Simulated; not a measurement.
# C₅H₆: single points with varied inputs

How do the results and run time of C₅H₆ respond when the settings are drawn wide?

Method: the settings change from run to run; program: unnamed code, Gaussian basis.

**1. The molecule**

The geometry comes from an earlier relaxation with PBE0-D4 in a triple-zeta def2 set; it is a stationary point, not always the lowest conformer.

11 atoms, charge 0, spin multiplicity 1.

Atoms are counted from 1 here; the program's logs count them from 0.

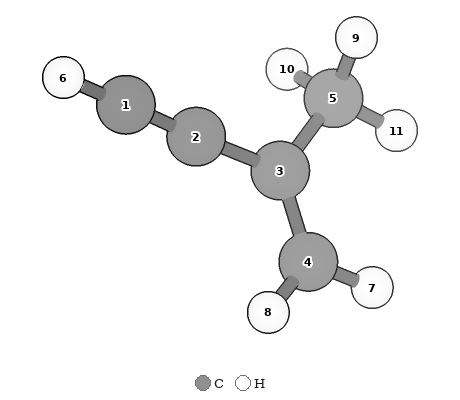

The geometry (carbon grey, hydrogen white); atoms are numbered from 1 in the order of the file.

**2. SPW92/ANO-RCC-VTZP**

Set apart from the defaults: charge +1, multiplicity 2, restricted open-shell orbitals, atoms shaken by 0.03 Å, density fitting with def2-universal-jkfit.

in.yaml reads:

```yaml
crystal:
  periodic: [false, false, false]
  atoms:
    - {symbol: C, position_ang: [-1.336261, 1.719891, 1.020377]}
    - {symbol: C, position_ang: [-0.795763, 0.852367, 0.542767]}
    - {symbol: C, position_ang: [-0.048261, -0.230795, -0.094587]}
    - {symbol: C, position_ang: [-0.756036, -1.332359, -0.562343]}
    - {symbol: C, position_ang: [1.399031, -0.103926, -0.158112]}
    - {symbol: H, position_ang: [-1.876783, 2.641421, 1.464007]}
    - {symbol: H, position_ang: [-0.105318, -2.112528, -1.067956]}
    - {symbol: H, position_ang: [-1.800516, -1.411597, -0.455665]}
    - {symbol: H, position_ang: [1.805297, 0.026871, 0.830691]}
    - {symbol: H, position_ang: [1.716264, 0.849749, -0.680470]}
    - {symbol: H, position_ang: [1.875754, -0.949701, -0.628907]}
basis:
  gaussian: {orbitals: ANO-RCC-VTZP, fitting: {mean_field: def2-universal-jkfit}}
total_charge: 1
magnetization: {spin_polarized: false, initial_magnetization: 1}
hamiltonian: {xc: {name: SPW92}}
output: {forces: true}
```

Started as:

```
$ dft run in.yaml --threads 2 --pin off --events-out ev --progress --plain --max-ram 4352MiB
```

What it wrote, shortened:

```text
Functional definition: SPW92
  name "SPW92"
  cite "Dirac, Proc. Camb. Phil. Soc. 26, 376 (1930) doi:10.1017/S0305004100016108"
  cite "Slater, Phys. Rev. 81, 385 (1951) doi:10.1103/PhysRev.81.385"
  cite "Perdew & Wang, Phys. Rev. B 45, 13244 (1992) doi:10.1103/PhysRevB.45.13244"
[...]
483 factors; integrals over basis functions are off by at most 5.0e-1 eV
[...]
mean field -5224.98129718 eV, -192.0145210517 hartree, gradient 4.9e-5 eV, S^2 0.750000; 4 other end points of the search recorded, 0 dependent functions left out
[...]
reference -5224.98134501 eV, -192.0145228094 hartree; 18, 17 occupied and 216, 217 virtual orbitals, 483 factors
Total energy: -5224.98134501 eV, -192.0145228094 hartree
Relativity: scalar
Atom 0 at    -1.336261     1.719891     1.020377 Å, force    -6.469772    10.534176     5.516386 eV/Å
Atom 1 at    -0.795763     0.852367     0.542767 Å, force     6.545745   -10.452652    -5.826641 eV/Å
Atom 2 at    -0.048261    -0.230795    -0.094587 Å, force    -1.195104     2.168997     1.376923 eV/Å
Atom 3 at    -0.756036    -1.332359    -0.562343 Å, force     2.699017    -0.407595    -0.697640 eV/Å
Atom 4 at     1.399031    -0.103926    -0.158112 Å, force    -0.430482     0.613385    -1.021608 eV/Å
Atom 5 at    -1.876783     2.641421     1.464007 Å, force     1.033501    -1.870546    -0.800466 eV/Å
Atom 6 at    -0.105318    -2.112528    -1.067956 Å, force    -1.044626     0.494233     0.438322 eV/Å
Atom 7 at    -1.800516    -1.411597    -0.455665 Å, force    -1.496000    -0.255943     0.078376 eV/Å
Atom 8 at     1.805297     0.026871     0.830691 Å, force     0.370629     0.178526     1.005354 eV/Å
Atom 9 at     1.716264     0.849749    -0.680470 Å, force    -0.278633    -0.512488     0.265353 eV/Å
Atom 10 at     1.875754    -0.949701    -0.628907 Å, force     0.265725    -0.490092    -0.334359 eV/Å
Dipole moment:    -0.055834    -0.067802    -0.043846 e Å
```

Wall time 12 s (2 threads of Intel Xeon Platinum 8259CL at 2.50GHz, shared host); peak memory 0.63 GiB.

Largest force 13.640 eV/Å.

**3. rPW86-PBE/6-31++G****

This run has atoms shaken by 0.03 Å, D3(BJ) dispersion, relativity set to scalar.

in.yaml reads:

```yaml
crystal:
  periodic: [false, false, false]
  atoms:
    - {symbol: C, position_ang: [-1.329371, 1.719528, 1.052067]}
    - {symbol: C, position_ang: [-0.794696, 0.804185, 0.476959]}
    - {symbol: C, position_ang: [-0.119392, -0.267862, -0.147887]}
    - {symbol: C, position_ang: [-0.727314, -1.328319, -0.568682]}
    - {symbol: C, position_ang: [1.402180, -0.087655, -0.121521]}
    - {symbol: H, position_ang: [-1.881602, 2.564814, 1.468727]}
    - {symbol: H, position_ang: [-0.184011, -2.107846, -1.021523]}
    - {symbol: H, position_ang: [-1.733254, -1.365344, -0.518769]}
    - {symbol: H, position_ang: [1.815459, 0.010210, 0.851614]}
    - {symbol: H, position_ang: [1.667006, 0.843713, -0.792115]}
    - {symbol: H, position_ang: [1.871641, -0.950931, -0.627510]}
basis:
  gaussian: {orbitals: "6-31++G**"}
hamiltonian: {xc: {name: rPW86-PBE}, dispersion: d3bj, pseudopotentials: {relativity: scalar}}
output: {forces: true}
```

The command is unchanged.

What it wrote, shortened:

```text
Functional definition: rPW86-PBE
  name "rPW86-PBE"
  cite "Murray, Lee & Langreth, J. Chem. Theory Comput. 5, 2754 (2009) doi:10.1021/ct900365q"
  cite "Perdew, Burke & Ernzerhof, Phys. Rev. Lett. 77, 3865 (1996) doi:10.1103/PhysRevLett.77.3865"
  parent pbe
[...]
1326 factors; their error is unknown
[...]
mean field -5294.54704639 eV, -194.5710151821 hartree, gradient 1.5e-5 eV, S^2 0.000000; 0 other end points of the search recorded, 0 dependent functions left out
[...]
reference -5294.54721848 eV, -194.5710215061 hartree; 18, 18 occupied and 113, 113 virtual orbitals, 1326 factors
Total energy: -5294.76625222 eV, -194.5790708475 hartree
Relativity: scalar
Atom 0 at    -1.329371     1.719528     1.052067 Å, force    -1.250208     2.010008     0.941086 eV/Å
Atom 1 at    -0.794696     0.804185     0.476959 Å, force     0.029840    -0.656464    -0.417451 eV/Å
Atom 2 at    -0.119392    -0.267862    -0.147887 Å, force     2.800931     2.721791     1.822830 eV/Å
Atom 3 at    -0.727314    -1.328319    -0.568682 Å, force     0.975019    -1.560892    -1.069871 eV/Å
Atom 4 at     1.402180    -0.087655    -0.121521 Å, force    -0.165265     0.745767    -3.251914 eV/Å
Atom 5 at    -1.881602     2.564814     1.468727 Å, force     0.475169    -0.638268    -0.213531 eV/Å
Atom 6 at    -0.184011    -2.107846    -1.021523 Å, force     0.612913    -1.208458    -0.558148 eV/Å
Atom 7 at    -1.733254    -1.365344    -0.518769 Å, force    -3.570571    -0.457727     0.062466 eV/Å
Atom 8 at     1.815459     0.010210     0.851614 Å, force     0.335916     0.338644     1.168250 eV/Å
Atom 9 at     1.667006     0.843713    -0.792115 Å, force    -0.270519    -1.370342     1.361131 eV/Å
Atom 10 at     1.871641    -0.950931    -0.627510 Å, force     0.026777     0.075940     0.155153 eV/Å
Dipole moment:     0.071468    -0.044842    -0.033296 e Å
```

Run time: 7.5 s. Hardware: 2 threads of Intel Xeon Platinum 8259CL at 2.50GHz, shared host.

Largest force 4.310 eV/Å, dipole 0.44 D.

**4. BLYP/cc-pVTZ**

Set apart from the defaults: atoms shaken by 0.03 Å, a point charge of -1.00 e beside it, relativity set to scalar.

in.yaml reads:

```yaml
crystal:
  periodic: [false, false, false]
  atoms:
    - {symbol: C, position_ang: [-1.363605, 1.835254, 1.053033]}
    - {symbol: C, position_ang: [-0.758315, 0.776754, 0.495455]}
    - {symbol: C, position_ang: [-0.105262, -0.189809, -0.074940]}
    - {symbol: C, position_ang: [-0.745814, -1.311471, -0.580781]}
    - {symbol: C, position_ang: [1.431690, -0.112642, -0.187330]}
    - {symbol: H, position_ang: [-1.881578, 2.631286, 1.530575]}
    - {symbol: H, position_ang: [-0.180459, -2.130909, -1.008268]}
    - {symbol: H, position_ang: [-1.796730, -1.376596, -0.525502]}
    - {symbol: H, position_ang: [1.828229, 0.066686, 0.792491]}
    - {symbol: H, position_ang: [1.706513, 0.845216, -0.720052]}
    - {symbol: H, position_ang: [1.909732, -0.947303, -0.629241]}
basis:
  gaussian: {orbitals: cc-pVTZ, point_charges: [{charge: -1.00, position_ang: [5.794, -0.331, 0.807]}]}
hamiltonian: {xc: {name: BLYP}, pseudopotentials: {relativity: scalar}}
output: {forces: true}
```

Launched as before.

What it wrote, shortened:

```text
Functional definition: BLYP
  name "BLYP"
  cite "Becke, Phys. Rev. A 38, 3098 (1988) doi:10.1103/PhysRevA.38.3098"
  cite "Lee, Yang & Parr, Phys. Rev. B 37, 785 (1988) doi:10.1103/PhysRevB.37.785"
[...]
1180 factors; their error is unknown
[...]
mean field -5280.96121999 eV, -194.0717452707 hartree, gradient 1.6e-5 eV, S^2 0.000000; 0 other end points of the search recorded, 0 dependent functions left out
[...]
reference -5280.96156853 eV, -194.0717580793 hartree; 18, 18 occupied and 216, 216 virtual orbitals, 1180 factors
Total energy: -5280.96156853 eV, -194.0717580793 hartree
Relativity: scalar
Atom 0 at    -1.363605     1.835254     1.053033 Å, force     3.786706    -6.561809    -3.468708 eV/Å
Atom 1 at    -0.758315     0.776754     0.495455 Å, force    -6.471642    10.724188     5.766623 eV/Å
Atom 2 at    -0.105262    -0.189809    -0.074940 Å, force     2.829010    -5.549257    -3.175270 eV/Å
Atom 3 at    -0.745814    -1.311471    -0.580781 Å, force     1.341003     1.076863     0.473787 eV/Å
Atom 4 at     1.431690    -0.112642    -0.187330 Å, force    -0.810102     2.448800     0.050078 eV/Å
Atom 5 at    -1.881578     2.631286     1.530575 Å, force    -0.074417     0.096103     0.084765 eV/Å
Atom 6 at    -0.180459    -2.130909    -1.008268 Å, force     0.032193    -0.020757    -0.092975 eV/Å
Atom 7 at    -1.796730    -1.376596    -0.525502 Å, force    -1.196132    -0.230376     0.030187 eV/Å
Atom 8 at     1.828229     0.066686     0.792491 Å, force     0.492219    -0.154877     0.775800 eV/Å
Atom 9 at     1.706513     0.845216    -0.720052 Å, force    -0.164272    -0.898538     0.110656 eV/Å
Atom 10 at     1.909732    -0.947303    -0.629241 Å, force     0.311021    -0.924907    -0.533282 eV/Å
Dipole moment:     0.373838    -0.098573    -0.020237 e Å
```

Wall time 4.5 s (2 threads of Intel Xeon Platinum 8259CL at 2.50GHz, shared host); peak memory 0.27 GiB.

Largest force 13.789 eV/Å, dipole 1.86 D.

**5. wB97/def2-SVP**

Set apart from the defaults: unrestricted orbitals, atoms shaken by 0.08 Å, relativity set to scalar, the search for lower states set to light.

in.yaml reads:

```yaml
crystal:
  periodic: [false, false, false]
  atoms:
    - {symbol: C, position_ang: [-1.444097, 1.747750, 0.921972]}
    - {symbol: C, position_ang: [-0.675831, 0.677799, 0.592669]}
    - {symbol: C, position_ang: [-0.066944, -0.234795, -0.129119]}
    - {symbol: C, position_ang: [-0.890727, -1.423158, -0.676021]}
    - {symbol: C, position_ang: [1.461954, 0.018108, -0.272112]}
    - {symbol: H, position_ang: [-1.863946, 2.410798, 1.441359]}
    - {symbol: H, position_ang: [-0.163751, -2.053789, -1.042055]}
    - {symbol: H, position_ang: [-1.816610, -1.361013, -0.446226]}
    - {symbol: H, position_ang: [1.885221, 0.064323, 0.909551]}
    - {symbol: H, position_ang: [1.694173, 0.964516, -0.895085]}
    - {symbol: H, position_ang: [1.848781, -1.039424, -0.576483]}
basis:
  gaussian: {orbitals: def2-SVP}
magnetization: {spin_polarized: true, initial_magnetization: 0}
hamiltonian: {xc: {name: wB97}, pseudopotentials: {relativity: scalar}}
scf: {lower_state_search: light}
```

Same command.

What it wrote, shortened:

```text
Functional definition: wB97
  name "wB97"
  cite "Chai & Head-Gordon, J. Chem. Phys. 128, 084106 (2008) doi:10.1063/1.2834918"
  cite "Becke, J. Chem. Phys. 107, 8554 (1997) doi:10.1063/1.475007"
[...]
  # The coefficients of nought are those of the uniform gas.
[...]
      + integral(e_c_pw_opposite_spin*poly(b97_u_opposite, 1, cos1, cos2, cos3, cos4))
1138 factors; their error is unknown
356 factors; integrals over basis functions are off by at most 2.2e-5 eV
[...]
mean field -5272.91807988 eV, -193.7761653232 hartree, gradient 2.4e-5 eV, S^2 0.488053; 3 other end points of the search recorded, 0 dependent functions left out
reference -5272.91807117 eV, -193.7761650032 hartree; 18, 18 occupied and 82, 82 virtual orbitals, 1138 factors
Total energy: -5272.91807117 eV, -193.7761650032 hartree
Relativity: scalar
```

Run time: 23 s. Hardware: 2 threads of Intel Xeon Platinum 8259CL at 2.50GHz, shared host; peak memory 0.36 GiB.

⟨S²⟩ 0.488. The spin excess of 0.49 shows a contaminated determinant.

**6. revPBE/aug-cc-pVDZ**

Options: high accuracy.

in.yaml reads:

```yaml
crystal:
  periodic: [false, false, false]
  atoms:
    - {symbol: C, position_ang: [-1.345142, 1.765561, 1.023631]}
    - {symbol: C, position_ang: [-0.786676, 0.835975, 0.502892]}
    - {symbol: C, position_ang: [-0.073024, -0.237896, -0.105510]}
    - {symbol: C, position_ang: [-0.718423, -1.309462, -0.570927]}
    - {symbol: C, position_ang: [1.416466, -0.080246, -0.182851]}
    - {symbol: H, position_ang: [-1.852865, 2.580675, 1.482134]}
    - {symbol: H, position_ang: [-0.174863, -2.125254, -1.033150]}
    - {symbol: H, position_ang: [-1.795314, -1.393767, -0.500637]}
    - {symbol: H, position_ang: [1.842565, 0.040206, 0.816456]}
    - {symbol: H, position_ang: [1.678716, 0.815046, -0.752410]}
    - {symbol: H, position_ang: [1.874060, -0.947840, -0.659128]}
basis:
  gaussian: {orbitals: aug-cc-pVDZ}
hamiltonian: {xc: {name: revPBE}}
accuracy: high
output: {forces: true}
```

Launched as before.

What it wrote, shortened:

```text
Functional definition: revPBE
  name "revPBE"
  cite "Zhang & Yang, Phys. Rev. Lett. 80, 890 (1998) doi:10.1103/PhysRevLett.80.890"
  cite "Perdew, Burke & Ernzerhof, Phys. Rev. Lett. 77, 3865 (1996) doi:10.1103/PhysRevLett.77.3865"
[...]
3187 factors; integrals over basis functions are off by at most 3.2e-9 eV
[...]
mean field -5279.50140424 eV, -194.0180980311 hartree, gradient 4.3e-8 eV, S^2 0.000000; 0 other end points of the search recorded, 0 dependent functions left out
[...]
reference -5279.50141589 eV, -194.0180984593 hartree; 18, 18 occupied and 151, 151 virtual orbitals, 3187 factors
Total energy: -5279.50141589 eV, -194.0180984593 hartree
Atom 0 at    -1.345142     1.765561     1.023631 Å, force    -1.004475     1.721838     0.961342 eV/Å
Atom 1 at    -0.786676     0.835975     0.502892 Å, force     0.929349    -1.613275    -0.899804 eV/Å
Atom 2 at    -0.073024    -0.237896    -0.105510 Å, force     0.361955     0.680101     0.300759 eV/Å
Atom 3 at    -0.718423    -1.309462    -0.570927 Å, force    -0.447996    -0.749480    -0.325683 eV/Å
Atom 4 at     1.416466    -0.080246    -0.182851 Å, force     0.116052    -0.008140    -0.015937 eV/Å
Atom 5 at    -1.852865     2.580675     1.482134 Å, force    -0.237280     0.370002     0.208727 eV/Å
Atom 6 at    -0.174863    -2.125254    -1.033150 Å, force     0.214881    -0.402345    -0.222410 eV/Å
Atom 7 at    -1.795314    -1.393767    -0.500637 Å, force    -0.507042    -0.082599     0.011982 eV/Å
Atom 8 at     1.842565     0.040206     0.816456 Å, force     0.209441     0.059780     0.427387 eV/Å
Atom 9 at     1.678716     0.815046    -0.752410 Å, force     0.140520     0.390453    -0.241323 eV/Å
Atom 10 at     1.874060    -0.947840    -0.659128 Å, force     0.224594    -0.366335    -0.205041 eV/Å
Dipole moment:     0.105249    -0.037175    -0.029531 e Å
```

Wall time 17 s (2 threads of Intel Xeon Platinum 8259CL at 2.50GHz, shared host); peak memory 0.74 GiB.

Largest force 2.213 eV/Å, dipole 0.55 D.

**7. BLYP/def2-mTZVPP**

This run has atoms shaken by 0.03 Å, D3(BJ) dispersion.

in.yaml reads:

```yaml
crystal:
  periodic: [false, false, false]
  atoms:
    - {symbol: C, position_ang: [-1.299030, 1.743399, 0.980908]}
    - {symbol: C, position_ang: [-0.754748, 0.847535, 0.546076]}
    - {symbol: C, position_ang: [-0.088592, -0.189151, -0.088456]}
    - {symbol: C, position_ang: [-0.688229, -1.298213, -0.554817]}
    - {symbol: C, position_ang: [1.429332, -0.095126, -0.174868]}
    - {symbol: H, position_ang: [-1.854801, 2.602231, 1.498303]}
    - {symbol: H, position_ang: [-0.190241, -2.072472, -1.036442]}
    - {symbol: H, position_ang: [-1.782892, -1.356793, -0.525893]}
    - {symbol: H, position_ang: [1.850294, -0.007240, 0.800447]}
    - {symbol: H, position_ang: [1.689185, 0.831177, -0.799697]}
    - {symbol: H, position_ang: [1.862479, -0.922736, -0.683245]}
basis:
  gaussian: {orbitals: def2-mTZVPP}
hamiltonian: {xc: {name: BLYP}, dispersion: d3bj}
```

The command is unchanged.

What it wrote:

```text
Functional definition: BLYP
  name "BLYP"
  cite "Becke, Phys. Rev. A 38, 3098 (1988) doi:10.1103/PhysRevA.38.3098"
  cite "Lee, Yang & Parr, Phys. Rev. B 37, 785 (1988) doi:10.1103/PhysRevB.37.785"
  parameter beta = 0.0042
  parameter a = 0.04918
  parameter b = 0.132
  parameter c = 0.2533
  parameter d = 0.349
  exchange = b88_x(beta = beta)
  correlation = lyp_c(a = a, b = b, c = c, d = d)
1268 factors; their error is unknown
mean field evaluation 1: about -5262.4508 eV, gradient 8.2e1 eV
mean field evaluation 2: about -5233.4569 eV, gradient 1.3e2 eV
mean field evaluation 4: about -5278.4029 eV, gradient 1.8e1 eV
mean field evaluation 8: about -5279.1356 eV, gradient 1.2e-1 eV
mean field evaluation 16: about -5279.1055 eV, gradient 2.3e-4 eV
mean field -5279.10550639 eV, -194.0035490535 hartree, gradient 5.5e-5 eV, S^2 0.000000; 0 other end points of the search recorded, 0 dependent functions left out
reference -5279.10586128 eV, -194.0035620955 hartree; 18, 18 occupied and 107, 107 virtual orbitals, 1268 factors
Total energy: -5279.56157170 eV, -194.0203091448 hartree
```

Wall time 1.7 s (2 threads of Intel Xeon Platinum 8259CL at 2.50GHz, shared host).

**8. RPBE/def2-mTZVP**

Set apart from the defaults: multiplicity 3, atoms shaken by 0.15 Å, density fitting with cc-pVTZ-jkfit.

in.yaml reads:

```yaml
crystal:
  periodic: [false, false, false]
  atoms:
    - {symbol: C, position_ang: [-1.449845, 1.811181, 0.725427]}
    - {symbol: C, position_ang: [-0.548759, 0.879146, 0.463592]}
    - {symbol: C, position_ang: [-0.261330, -0.256639, -0.132078]}
    - {symbol: C, position_ang: [-0.527512, -1.311216, -0.539123]}
    - {symbol: C, position_ang: [1.564032, -0.299037, -0.255991]}
    - {symbol: H, position_ang: [-1.630861, 2.611355, 1.564231]}
    - {symbol: H, position_ang: [-0.341725, -2.280564, -0.982310]}
    - {symbol: H, position_ang: [-1.860224, -1.251050, -0.596895]}
    - {symbol: H, position_ang: [1.905861, 0.336413, 0.901043]}
    - {symbol: H, position_ang: [1.703791, 0.874489, -0.960731]}
    - {symbol: H, position_ang: [2.164306, -0.886955, -0.848793]}
basis:
  gaussian: {orbitals: def2-mTZVP, fitting: {mean_field: cc-pVTZ-jkfit}}
magnetization: {spin_polarized: true, initial_magnetization: 2}
hamiltonian: {xc: {name: RPBE}}
output: {forces: true}
```

The command is unchanged.

What it wrote, shortened:

```text
Functional definition: RPBE
  name "RPBE"
  cite "Hammer, Hansen & Nørskov, Phys. Rev. B 59, 7413 (1999) doi:10.1103/PhysRevB.59.7413"
  cite "Perdew, Burke & Ernzerhof, Phys. Rev. Lett. 77, 3865 (1996) doi:10.1103/PhysRevLett.77.3865"
[...]
575 factors; integrals over basis functions are off by at most 1.7e-1 eV
[...]
mean field -5272.77057794 eV, -193.7707447269 hartree, gradient 4.4e-6 eV, S^2 2.006654; 8 other end points of the search recorded, 0 dependent functions left out
[...]
reference -5272.77062489 eV, -193.7707464524 hartree; 19, 17 occupied and 94, 96 virtual orbitals, 575 factors
Total energy: -5272.77062489 eV, -193.7707464524 hartree
Atom 0 at    -1.449845     1.811181     0.725427 Å, force    -0.310577     1.492674     1.007997 eV/Å
Atom 1 at    -0.548759     0.879146     0.463592 Å, force    -1.806565     1.808007     1.842057 eV/Å
Atom 2 at    -0.261330    -0.256639    -0.132078 Å, force     9.236288    11.904960     4.355207 eV/Å
Atom 3 at    -0.527512    -1.311216    -0.539123 Å, force   -10.941560   -14.511796    -5.924897 eV/Å
Atom 4 at     1.564032    -0.299037    -0.255991 Å, force    -0.935295     9.624024     2.551257 eV/Å
Atom 5 at    -1.630861     2.611355     1.564231 Å, force     0.534977    -1.404516    -1.367417 eV/Å
Atom 6 at    -0.341725    -2.280564    -0.982310 Å, force     1.204843     0.085259     0.468843 eV/Å
Atom 7 at    -1.860224    -1.251050    -0.596895 Å, force     2.488471    -0.647638    -0.386427 eV/Å
Atom 8 at     1.905861     0.336413     0.901043 Å, force    -0.429847    -2.800765    -3.295427 eV/Å
Atom 9 at     1.703791     0.874489    -0.960731 Å, force    -0.371560    -3.117202     1.672965 eV/Å
Atom 10 at     2.164306    -0.886955    -0.848793 Å, force     1.330823    -2.433008    -0.924158 eV/Å
Dipole moment:     0.136268    -0.234808    -0.059025 e Å
```

Run time: 8 s. Hardware: 2 threads of Intel Xeon Platinum 8259CL at 2.50GHz, shared host.

Largest force 19.116 eV/Å, dipole 1.33 D, ⟨S²⟩ 2.007.

(Continued in part 2 of 2.)
